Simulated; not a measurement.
## ScOF (P2_1/c):H_i (+1), local modes and isotope shifts

Aim: the vibrational modes that H_i brings to ScOF (P2_1/c) at charge +1. Model: a cell of 96 host atoms with 1 H put in, relaxed beforehand.

Program: an electronic-structure code. Level of theory: plane-wave PAW DFT, PBEsol; finite-displacement force constants among the atoms nearest to a defect, the others at rest. Results are calculated unless marked as measured.

**1. Set-up**

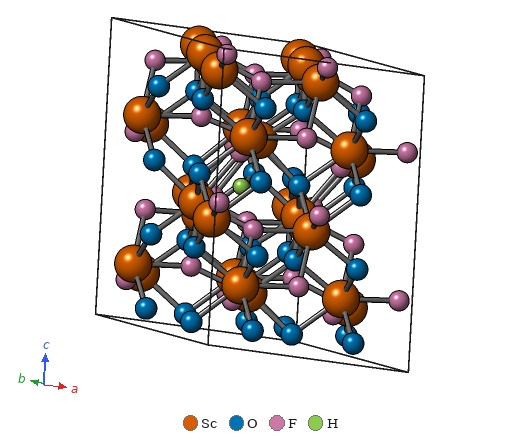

The cell as given, slightly off an axis (scandium orange, oxygen blue, fluorine pink, hydrogen green). Some periodic images of atoms are drawn too.

The cell holds 97 atoms: 32 Sc, 32 O, 32 F and 1 H. Its edges and angles: a = 10.308 Å, b = 11.472 Å, c = 10.427 Å, α = 94.5°, β = 100.0°, γ = 63.3°. It derives from ScOF (space group P2_1/c). Nearest the centre at fractional (0.581, 0.311, 0.190): H97 at 0.76 Å, O63 at 0.93 Å, Sc49 at 1.60 Å, O59 at 2.02 Å, F22 at 2.08 Å, O57 at 2.09 Å, Sc4 at 2.34 Å, Sc53 at 2.34 Å. The cell carries charge +1.

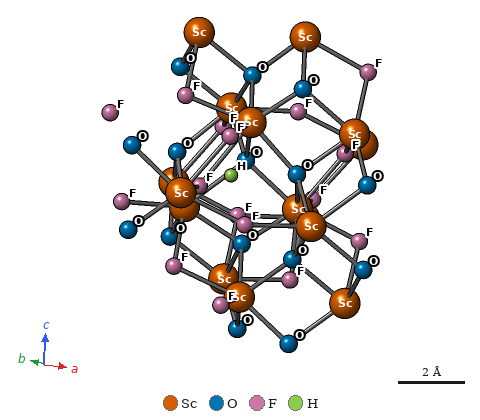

The atoms within 5 Å of the centre. Bonds to atoms that aren't drawn are left out.

The cell's shortest repeat is 10.3 Å.

**2. Vibrational modes, charge +1**

Displacing only the atoms next to the defect is far cheaper than the whole cell and serves for modes that stay there; each atom costs up to six self-consistent solves.

The 5 atoms nearest to the defect's light atom are displaced in turn, the others stay at rest.

phon.qp1/input.yaml reads:

```yaml
crystal:
  lattice:
    - [10.30752579, 0.0, -0.01116174]
    - [5.15376289, 10.24897956, -0.00558087]
    - [-1.79849901, 0.0, 10.27058754]
  atoms:
    - { symbol: Sc, position: [0.22833065019, 0.23556635373, 0.14232489765] }
    - { symbol: Sc, position: [0.48077500825, 0.73843585305, 0.14370585714] }
[... 1 atom line left out ...]
    - { symbol: Sc, position: [0.39919123396, 0.50386833043, 0.08914137094] }
    - { symbol: Sc, position: [0.02378085656, 0.2627327807, 0.35503340337] }
[... 6 atom lines left out ...]
    - { symbol: O, position: [0.42055662019, 0.6204648075, 0.24067109483] }
[... 1 atom line left out ...]
    - { symbol: O, position: [0.41605983556, 0.62501001338, 0.49170514164] }
[... 3 atom lines left out ...]
    - { symbol: F, position: [0.38905406742, 0.16347151218, 0.33177071063] }
[... 1 atom line left out ...]
    - { symbol: F, position: [0.32506842522, 0.40945210617, 0.42086929107] }
[... 1 atom line left out ...]
    - { symbol: F, position: [0.36518798502, 0.33734370651, 0.16418254335] }
    - { symbol: F, position: [0.17497533271, 0.59103473543, 0.0741731052] }
    - { symbol: F, position: [0.42957701787, 0.08656572229, 0.08136814044] }
[... 13 atom lines left out ...]
    - { symbol: O, position: [0.41598080855, 0.63212527322, 0.98882423311] }
[... 3 atom lines left out ...]
    - { symbol: F, position: [0.38990097919, 0.16594811829, 0.83178009622] }
[... 1 atom line left out ...]
    - { symbol: F, position: [0.32013501727, 0.41967754166, 0.91423685827] }
[... 4 atom lines left out ...]
    - { symbol: Sc, position: [0.73649573425, 0.22906532369, 0.14098751671] }
[... 1 atom line left out ...]
    - { symbol: Sc, position: [0.66165141541, 0.98601618587, 0.10827150326] }
[... 1 atom line left out ...]
    - { symbol: Sc, position: [0.52632538167, 0.25126878006, 0.3759354503] }
[... 1 atom line left out ...]
    - { symbol: Sc, position: [0.58751972952, 0.51584569744, 0.39660937942] }
    - { symbol: Sc, position: [0.8429548412, 0.0107928873, 0.39536431361] }
    - { symbol: O, position: [0.5839606759, 0.3752892563, 0.00901064655] }
[... 1 atom line left out ...]
    - { symbol: O, position: [0.66604789821, 0.12387017385, 0.24825297191] }
[... 1 atom line left out ...]
    - { symbol: O, position: [0.6707887655, 0.12173250466, 0.50148878521] }
[... 1 atom line left out ...]
    - { symbol: O, position: [0.57999489417, 0.36977213441, 0.25581248647] }
    - { symbol: O, position: [0.83445594434, 0.87671927015, 0.25726979256] }
    - { symbol: F, position: [0.63953061265, 0.66372370186, 0.33101460766] }
    - { symbol: F, position: [0.89163077744, 0.16115463599, 0.32668390181] }
[... 1 atom line left out ...]
    - { symbol: F, position: [0.81931967881, 0.41137519971, 0.41840279808] }
[... 1 atom line left out ...]
    - { symbol: F, position: [0.85976313943, 0.33613060045, 0.17030638369] }
    - { symbol: F, position: [0.67902140581, 0.58591615599, 0.07969070313] }
    - { symbol: F, position: [0.9310957113, 0.08518792549, 0.0785613125] }
[... 4 atom lines left out ...]
    - { symbol: Sc, position: [0.52342570288, 0.26383771132, 0.8575506321] }
[... 1 atom line left out ...]
    - { symbol: Sc, position: [0.59290142152, 0.51345837596, 0.89214159563] }
[... 1 atom line left out ...]
    - { symbol: O, position: [0.58850465661, 0.37027746246, 0.50819584352] }
[... 3 atom lines left out ...]
    - { symbol: O, position: [0.6675060288, 0.12705511092, 0.99673406702] }
[... 11 atom lines left out ...]
    - { symbol: H, position: [0.50393723548, 0.34291515229, 0.20793546401] }
  host:
    repeats: [2, 1, 2]
    atoms:
      - { symbol: Sc, position: [0.45571843, 0.23601029, 0.28803466] }
      - { symbol: Sc, position: [0.95571843, 0.73601029, 0.28803466] }
      # ... 22 more atoms of the perfect host
total_charge: 1
basis:
  ecutwfc: 420
  xc_grid: 2
hamiltonian:
  xc: pbesol
kpoints:
  mp_grid: { grid: [1, 1, 1] }
scf:
  occupations: { method: fermi_dirac, width: 0.01 }
  max_iter: 100
output: {}
checkpoint:
  read: "../qp1.relax_smeared.run"
  write: "../phon.qp1.run"
  compress: false
  write_wavefunctions: false
  write_every: 100000
phonons:
  supercell: [1, 1, 1]
  displaced_sites: [3, 21, 52, 62, 96]
```

Command:

```bash
$ dft run input.yaml --threads 4 --pin off --max-ram 7536MiB --backend cpu --events-out ev --progress --plain --runs-dir out
```

Numbers of over 12 decimals in the logs are rounded to 6 here.

What it wrote:

```text
[... repeated set-up lines and file paths are left out, and long positions are rounded to six places ...]
Engine: dft, x86_64-unknown-linux-gnu
Pseudopotentials: kind: paw
Pseudopotential: Sc, paw, valence charge 11, recommended cutoff 420 eV (normal), Sc.paw
Pseudopotential: O, paw, valence charge 6, recommended cutoff 420 eV (normal), O.paw
Pseudopotential: F, paw, valence charge 7, recommended cutoff 420 eV (normal), F.paw
Pseudopotential: H, paw, valence charge 1, recommended cutoff 420 eV (normal), H.paw
Functional definition: PBEsol
  exchange = pbesol_x
  correlation = pbesol_c
Crystal: 97 atoms, lattice volume = 1084.796 Å³
Basis set: ecut = 420 eV, 21205 PW (Γ), exchange–correlation on 144×160×144 points (8 copies of the dense FFT grid, shifted against one another)
Bands: 481, of which v1, the nominal top of the filled ones, is band 384 counted from 1 (383 counted from 0)
Symmetry: 1 space group operations
k-points: 1
Non-local potential: Sc, projectors of the file, l = 0: 3, l = 1: 2, l = 2: 3, l = 3: 1
Non-local potential: O, projectors of the file, l = 0: 2, l = 1: 2, l = 2: 1
Non-local potential: F, projectors of the file, l = 0: 2, l = 1: 2, l = 2: 1
Non-local potential: H, projectors of the file, l = 0: 2, l = 1: 1
PAW form: soft (Blöchl's): semilocal exchange-correlation on the pseudo side does not see the compensation charge
PAW frozen core: Sc, regenerated for the run's functional, and the local potential with it (the file was generated under x = pbe(κ = 0.804, μ = 0.219515), c = pbe(β = 0.066725))
PAW frozen core: O, regenerated for the run's functional, and the local potential with it (the file was generated under x = pbe(κ = 0.804, μ = 0.219515), c = pbe(β = 0.066725))
PAW frozen core: F, regenerated for the run's functional, and the local potential with it (the file was generated under x = pbe(κ = 0.804, μ = 0.219515), c = pbe(β = 0.066725))
PAW one-centre angular grid: Sc, 590 points (default); XC on 64 Gauss nodes
PAW one-centre angular grid: O, 110 points (default); XC on 64 Gauss nodes
PAW one-centre angular grid: F, 110 points (default); XC on 64 Gauss nodes
PAW one-centre angular grid: H, 110 points (default); XC on 64 Gauss nodes
Initial density: read from a saved state, or passed on in memory by an earlier SCF of this step, an earlier step, the calling program or the single point that the run made first
Initial wavefunctions: those read from a saved state, or passed on in memory by an earlier step or the calling program
Functional: x = pbesol(κ = 0.804, μ = 0.123457), c = pbesol(β = 0.046)
iter 1 solved again at ethr=4.79e-12 eV; its pass at ethr=3.10e-3 eV (dr2=3.68e-8 eV) is discarded
SCF iter   1: F=—  HF=-111344.552182 eV  |F-HF|=—  |Δ(HF+E_count)|=         —  Δρ=1.84e-6  dr2=3.66e-8  ethr=4.79e-12  ⟨swp⟩=5.0  Hψ=1357  notcnv=0
preconditioner: auto → Resta (q_TF=auto, 2.576 Å⁻¹)  ε∞=3.9  [insulator: Δε(μ)=4.598 eV  Ē_g=17.622 eV  σ=0.010 eV  W_gap=1.00  n_scr=322 (ndim 8)  ℏωp=29.9 eV  f_vac=0.061  D(μ)=0.00/eV (n_scr^D=0)  ε∞_Penn≈3.9]
SCF iter   2: F=—  HF=-111344.552182 eV  |F-HF|=—  |Δ(HF+E_count)|=   2.68e-9  Δρ=1.04e-6  dr2=1.51e-8  ethr=4.76e-12  ⟨swp⟩=2.0  Hψ=729  notcnv=0
SCF iter   3: F=—  HF=-111344.552182 eV  |F-HF|=—  |Δ(HF+E_count)|=   4.98e-9  Δρ=8.15e-7  dr2=5.95e-9  ethr=1.97e-12  ⟨swp⟩=2.0  Hψ=737  notcnv=0
SCF iter   4: F=—  HF=-111344.552182 eV  |F-HF|=—  |Δ(HF+E_count)|=  3.78e-10  Δρ=1.45e-7  dr2=1.87e-10  ethr=1.00e-12  ⟨swp⟩=2.0  Hψ=737  notcnv=0
SCF iter   5: F=-111344.552182 eV  HF=-111344.552182 eV  |F-HF|=1.46e-11  |Δ(HF+E_count)|=  8.73e-11  Δρ=7.33e-8  dr2=5.17e-11  ethr=1.00e-12  ⟨swp⟩=5.0  Hψ=1432  notcnv=0
SCF 1 converged in 5 iterations: F = -111344.552182 eV  dr2 = 5.17e-11
[...]
SCF 2 converged in 9 iterations: F = -111344.552168 eV  dr2 = 2.88e-12
[...]
SCF 8 converged in 10 iterations: F = -111344.552126 eV  dr2 = 1.23e-12
[...]
SCF 9 converged in 9 iterations: F = -111344.552121 eV  dr2 = 2.36e-13
[...]
SCF 10 converged in 10 iterations: F = -111344.552131 eV  dr2 = 7.81e-13
[...]
SCF 11 converged in 8 iterations: F = -111344.552116 eV  dr2 = 2.20e-12
[...]
SCF 12 converged in 10 iterations: F = -111344.552126 eV  dr2 = 2.16e-12
[...]
SCF 13 converged in 8 iterations: F = -111344.552139 eV  dr2 = 1.74e-12
[...]
SCF 14 converged in 9 iterations: F = -111344.552109 eV  dr2 = 4.38e-12
[...]
SCF 27 converged in 9 iterations: F = -111344.552097 eV  dr2 = 5.43e-13
[...]
SCF 28 converged in 9 iterations: F = -111344.552128 eV  dr2 = 3.21e-12
[...]
SCF 29 converged in 9 iterations: F = -111344.552144 eV  dr2 = 3.16e-13
[...]
SCF 30 converged in 9 iterations: F = -111344.552115 eV  dr2 = 2.61e-12
[...]
SCF 31 converged in 8 iterations: F = -111344.552132 eV  dr2 = 2.79e-12
SCF converged after 5 iterations
Free energy (F): -111344.552182 eV
Harris-Foulkes:  -111344.552182 eV  (|F-HF|=1.46e-11)
Internal energy: -111344.552182 eV  (E = F + TS)
E sigma→0 (E₀):  -111344.552182 eV
Fermi energy:    9.769477 eV
--- Per-component energies (eV) ---
  E_band       = -5648.618466
  E_kinetic    = 20676.665370
  E_local      = -52266.512736  (includes V_loc(G=0)·N_el)
  E_nonlocal   = 6438.835332
  E_hartree    = 18425.646279
  E_xc         = -8238.029852
  E_vxc        = -10462.605851  (∫ρ·V_xc dr)
  E_paw        = -40853.945455  (= ΣΔE_a)
  E_vpaw       = -6886.436882  (= ΣTr[D̂ρ^β])
  E_aug_tail   = 0.143843  (compensation charges beyond the density's cutoff)
  E_ewald      = -55533.971141
  E_core_change = 6.616179  (= ΣΔE_core)
  E_smearing   = -0.000000  (= −TS)
  E_closure    = -0.000000  (closes the sum)
  E_deformation_potential = 17.847275  (in the stress; not in F)
  Σ components = -111344.552182   (vs F -111344.552182, Δ=0.00e0)
--- Forces (eV/Å), atoms counted from 1 ---
  atom   1  Sc    -0.00446209    -0.00011899    -0.00070102
  atom   2  Sc    -0.00067637     0.00034031    -0.00008459
  [... 1 atom left out ...]
  atom   4  Sc     0.00107645     0.00308430    -0.00265338
  [... 17 atoms left out ...]
  atom  22  F      0.00608442    -0.00150579     0.00155930
  [... 26 atoms left out ...]
  atom  49  Sc     0.00574624    -0.00318399    -0.00100060
  [... 3 atoms left out ...]
  atom  53  Sc    -0.00156700    -0.00185100     0.00684858
  [... 3 atoms left out ...]
  atom  57  O      0.00004104    -0.00173070     0.00066934
  [... 1 atom left out ...]
  atom  59  O      0.00026940     0.00165292    -0.00188324
  [... 3 atoms left out ...]
  atom  63  O     -0.00451472    -0.00314449    -0.00348222
  [... 2 atoms left out ...]
  atom  66  F     -0.00113487     0.00040166    -0.00195111
  [... 18 atoms left out ...]
  atom  85  O      0.00057606     0.00006561     0.00004356
  [... 11 atoms left out ...]
  atom  97  H     -0.00242958     0.00444298    -0.00203148
  max |Σ_I F_I| component: 1.48e-5 eV/Å
--- Band table (eV) ---
  k-point 0: bands = ["-39.7629", "-39.6950", "-39.6647", "-39.6453", [... 473 left out ...] "14.0155", "14.0509", "14.1197", "14.1576"]
--- Phonons: 30 displaced members + reference (amplitude 0.0025 Å, Σ member SCF iterations 271) ---
  symmetry images taken by strict's conditions (phonons.symmetry_images: auto; settled by no image being taken that strict refuses)
  force constants formed among 5 of 97 sites (Sc 3, F 21, Sc 52, O 62, H 96); the other 92 at rest. The modes move the named sites alone.
  the frequencies, the zero-point energy and the sums are of the block with the acoustic sum rule laid on its rows. Row sums over every site: 5.9e-4 eV/Å² at the most
  transpose residual: 4.0e-4 eV/Å²
  largest component of a force at the reference: 6.8e-3 eV/Å on a named site, 5.7e-3 eV/Å on a site at rest
  frequencies among the named sites at Γ of the cell (cm⁻¹): 177.18 197.78 241.08 271.34 297.80 303.02 316.92 337.85 354.83 389.31 441.84 494.27 823.53 1520.54 2944.16
  unstable modes among the named sites: 0
  frequencies as built, with no sum rule (cm⁻¹): 177.18 197.77 241.07 271.33 297.80 303.02 316.92 337.85 354.83 389.31 441.83 494.26 823.51 1520.54 2944.17
  zero-point energy: 0.564837 eV/cell   skipped modes (ω ≤ 0): 0
  not written: the harmonic force-constant file, the file of eigenvectors (these modes' are written with the force constants), the density of states and the dispersion, which are of every site
```

Elapsed: 3.9 min, on 4 threads of Intel Xeon 6975P-C (Granite Rapids), shared host; peak memory 1.9 GiB; 14 min of CPU time.

The column dr2 measures how far the density is from self-consistency, as an energy; F and HF (Harris–Foulkes) agree once it is small.

Frequencies (cm⁻¹): 177, 198, 241, 271, 298, 303, 317, 338, 355, 389, 442, 494, 824, 1521, 2944.

The highest modes, neighbours within 0.3 cm⁻¹ together, with the atoms that hold the largest share of the mass-weighted motion:

| mode (cm⁻¹) | modes | mostly on | share |
| --- | --- | --- | --- |
| 2944 | 1 | H97 | 0.93 |
| 1521 | 1 | H97 | 0.99 |
| 824 | 1 | H97 | 0.88 |
| 494 | 1 | O63 | 0.50 |
| 442 | 1 | O63 | 0.74 |
| 389 | 1 | O63 | 0.82 |
| 355 | 1 | 2 Sc atoms | 0.88 |
| 338 | 1 | 2 Sc atoms | 0.96 |
| 317 | 1 | 2 Sc atoms | 0.89 |
| 303 | 1 | 2 Sc atoms | 0.96 |
| 298 | 1 | 2 Sc atoms | 0.96 |
| 271 | 1 | 2 Sc atoms | 0.77 |

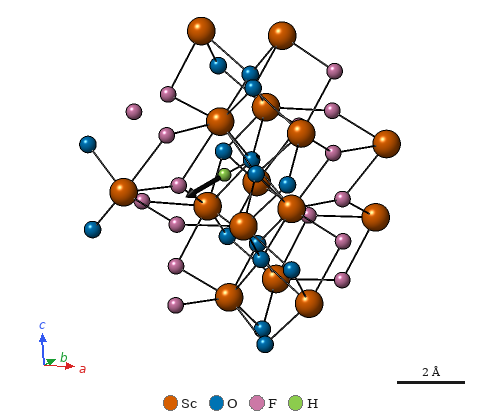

Displacements in the mode at 2944 cm⁻¹; arrows are exaggerated. Bonds to atoms that aren't drawn are left out.

The same force constants with one atom's mass changed (harmonic; one of equivalent atoms and modes; a selection: the three modes with most weight on each atom were tried, and rows pass where the shift fits the atom's share). 0.113 u is the muon, whose zero-point motion makes the harmonic value poor.

| atom | mass (u) | new mass (u) | mode (cm⁻¹) | with the new mass (cm⁻¹) | old over new |
| --- | --- | --- | --- | --- | --- |
| H97 | 1.008 | 0.113 | 2944 | 8518 | 0.346 |
| H97 | 1.008 | 0.113 | 1520 | 4507 | 0.337 |
| H97 | 1.008 | 2.014 | 2944 | 2152 | 1.368 |
| H97 | 1.008 | 2.014 | 1520 | 1083 | 1.404 |
| H97 | 1.008 | 2.014 | 824 | 628 | 1.310 |
| H97 | 1.008 | 3.016 | 2944 | 1815 | 1.622 |
| H97 | 1.008 | 3.016 | 1520 | 892 | 1.706 |
| O63 | 15.999 | 17.999 | 494 | 481 | 1.028 |
| O63 | 15.999 | 17.999 | 442 | 423 | 1.045 |
| O63 | 15.999 | 17.999 | 389 | 372 | 1.047 |

**3. Summary of results**

```json
{"atoms displaced": "5", "highest modes": "2944, 1521, 824, 494 cm⁻¹", "highest mode lies on": "H97, share 0.93"}
```

The highest mode among the displaced atoms lies at 2944 cm⁻¹, with a share of 0.93 on H97. More than 3 % above the host's highest zone-centre mode (717 cm⁻¹, from a linear-response run of the host's unit cell, which may be at another functional or a lower cutoff, so it is good to some per cent) lie 2944 cm⁻¹ (H97), 1521 cm⁻¹ (H97), 824 cm⁻¹ (H97). A mode above the host's spectrum can't spread into the crystal, and holding atoms can only lower the highest mode, so that one is local unless the host has higher modes off the zone centre. In the relaxed cell the nearest neighbours of H97 are O63 at 1.01 Å, F22 at 1.45 Å and Sc53 at 2.04 Å. Deuterium moves the 2944 cm⁻¹ mode to 2152 cm⁻¹, a ratio of 1.368 against √2 = 1.414 for a hydrogen on a fixed wall. These values are harmonic: anharmonicity lowers a free stretch of hydrogen by some per cent, and for hydrogen in a short hydrogen bond or a bridge it is much larger. Limits: harmonic modes at zero temperature, the far atoms held, one cell of 97 atoms sampled at the zone centre, and PBEsol's own bond lengths, which move frequencies by a few per cent.

[Logs are printed without paths, hosts, clocks, repeated set-up lines and the standing remarks that a program may print on its own settings, such as how far it seeks lower states.]

[Hosts, paths, dates, database ids (printed as entryN), source tags and the programs' standing remarks are cut or masked in the printed files.]

[For some hosts the program warned that the k-mesh of the response run may be too coarse for force constants and the static dielectric constant; such warnings are not shown here.]
